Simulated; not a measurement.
# GdSi₂: spin-wave dispersion

GdSi₂ in the hexagonal space group P6/mmm, with a = 4.059 Å and c = 4.071 Å. Magnons computed with LDA with a Hubbard term (U − J = 6.0 eV on Gd, a chosen value on which the result depends), from exchange couplings between the atomic moments.

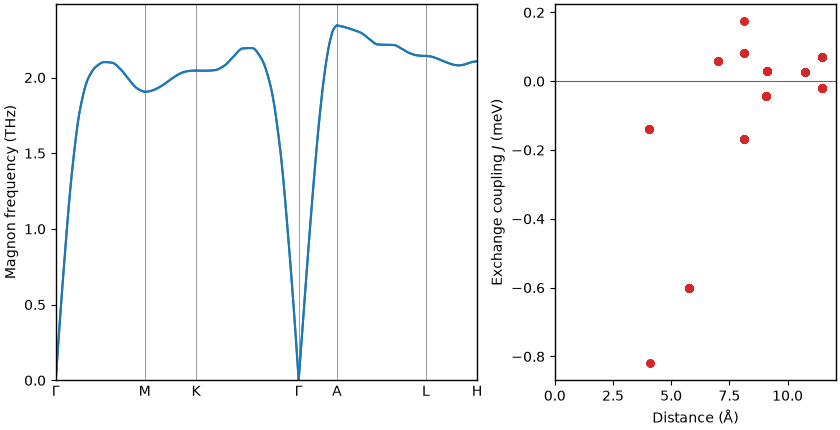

The order computed is antiferromagnetic, with moments of 7.12 μB on Gd. Of the magnetic orders that were compared for this material it has the lowest energy; the real crystal may still order differently. Two branches, one for each magnetic atom of the cell and coinciding, reach up to 2.34 THz, at A. From Γ towards M the energy starts out roughly in proportion to the wavevector, as it should in an antiferromagnet. The right-hand panel shows the strongest couplings. The largest, −0.8 meV between Gd atoms 4.07 Å apart, favours antiparallel moments. Energies are minus the sum of J e·e′ over all pairs, each counted twice, with unit vectors e. The path runs in the Brillouin zone of the magnetic cell, which is smaller than that of the crystal. Spin–orbit coupling, which would open a small gap at Γ, and the damping by electron–hole excitations are left out. In a metal that damping can wash out the upper part of the spectrum.

The structure is taken as given: this run doesn't tell whether it is the form that the compound takes at room conditions.

Cost of the run (SCF, exchange couplings and bands, from a saved state, LDA+U, spin-polarised, GdSi2, 6 atoms, k-mesh 12×12×5, cutoff 420 eV): 8 min of wall time on 4 threads of Arm Neoverse V2, shared host. The earlier runs whose files it reads are not counted.
